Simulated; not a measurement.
# Lu₂CCl₂: crystal structure

Lu₂CCl₂, trigonal, space group R3̄m (No. 166), a = 3.516 Å and c = 26.565 Å. This is the relaxed structure, by LDA.

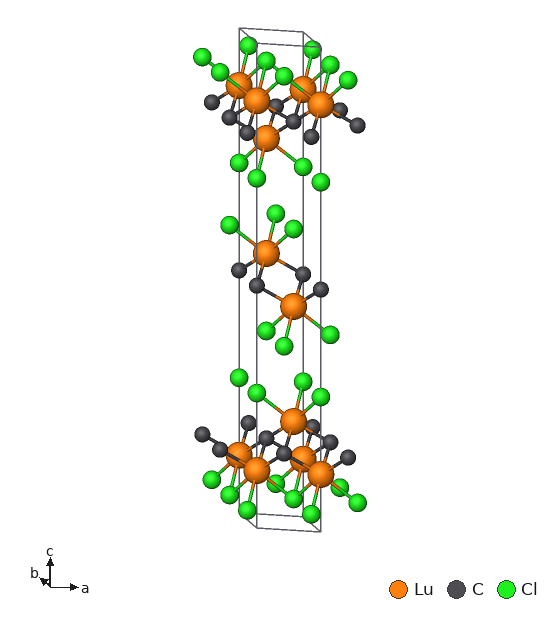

Thin lines mark the conventional cell. Atoms beyond the cell are drawn where they complete the neighbours of those inside.

**By how many C or Cl atoms is Lu surrounded, and in which shape?** Three C and three Cl, at the corners of a distorted octahedron, three at 2.40 Å and three at 2.64 Å.

**And seen from Cl: to which atoms is it bound?** To three Lu.

Whether Lu₂CCl₂ takes this structure at room conditions isn't tested here.

Cost of the run (cell relaxation, LDA, Lu2CCl2, 5 atoms, k-mesh 9×9×9, cutoff 420 eV): 68 s of wall time on 1 thread of AMD EPYC 9R45 (Zen 5), shared host.
